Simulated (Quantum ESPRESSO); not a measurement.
System: PbF2 (Fluorocronite), space group Fm-3m.

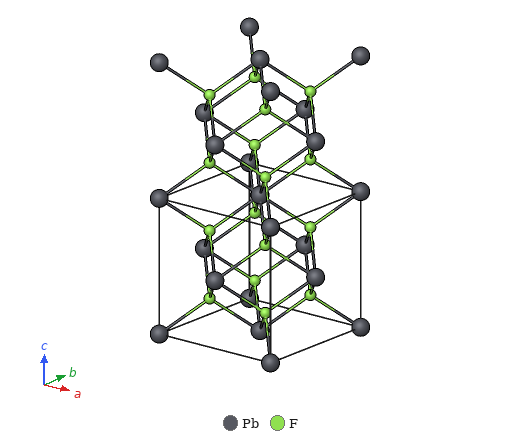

The structure (lead dark grey, fluorine green). 1×1×2 conventional cells are drawn. Some periodic images of atoms are drawn too.

Symmetry: Fm-3m, No. 225, cubic system. Conventional cell: a = 5.960 Å, b = 5.960 Å, c = 5.960 Å, α = 90.00°, β = 90.00°, γ = 90.00°. Nearest to Pb lie 8 F at 2.58 Å. F has 4 Pb at 2.58 Å nearest. Farther neighbours and most contacts between anions are not listed.

```
Pb F
1.0
    -2.98003    0.00000    2.98003
     0.00000    2.98003    2.98003
    -2.98003    2.98003    0.00000
Pb F
1 2
Direct
  0.00000 0.00000 0.00000
  0.75000 0.75000 0.75000
  0.25000 0.25000 0.25000
```

Level of theory: DFT rVV10, scalar-relativistic, plane waves, GBRV ultrasoft pseudopotentials, in Quantum ESPRESSO 7.5. Run with cutoff 45 Ry, 8×8×8 k-mesh, fixed occupations, response threshold 1.00e-18, field response on, q point (0, 0, 0).

The database entry behind the starting cell differs from later determinations by our own check (0.1 to 0.3 % short, probably kX units), so it need not match the best structure at ambient conditions.

**Question.** Predict the Born charge (rows field, columns displacement), before the sum rule.

Neutrality makes the Born charges add up to zero. The most electronegative element, F, alone carries negative charge. Symmetry leaves 2 kinds of site among the 3 atoms, and equivalent atoms share their principal values. Mean Born charge (rows field, columns displacement), before the sum rule: Pb1 3.17, F2 -1.58 e.

Born charge (rows field, columns displacement), before the sum rule (e), principal values of the symmetric part by kind of site:

```csv
atom,atoms with these values,low,middle,high,mean
Pb1,1,3.17,3.17,3.17,3.17
F2,2,-1.58,-1.58,-1.58,-1.58
```

In full for F2:

```
-1.58  0.00  0.00
 0.00 -1.58  0.00
 0.00  0.00 -1.58
```

Wall times in the study that this comes from, which may hold more runs than are used here (rVV10, PbF2, 3 atoms, k-mesh 8×8×8, cutoff 45 Ry), all on 4 MPI ranks of AMD EPYC 9B45 (Zen 5), shared host:

| program | run | wall time |
| --- | --- | --- |
| Quantum ESPRESSO's pw.x | SCF | 6.6 s |
| Quantum ESPRESSO's ph.x | phonons by linear response | 98 s |

Each time is that of one step. Some steps read the files of earlier runs, which need not all be listed here.

[Host names and launcher messages were left out of these logs when they were recorded.]

[Logs are printed without paths, hosts, clocks, repeated set-up lines and the standing remarks that a program may print on its own settings, such as how far it seeks lower states.]

[Hosts, paths, dates, database ids (printed as entryN), source tags and the programs' standing remarks are cut or masked in the printed files.]
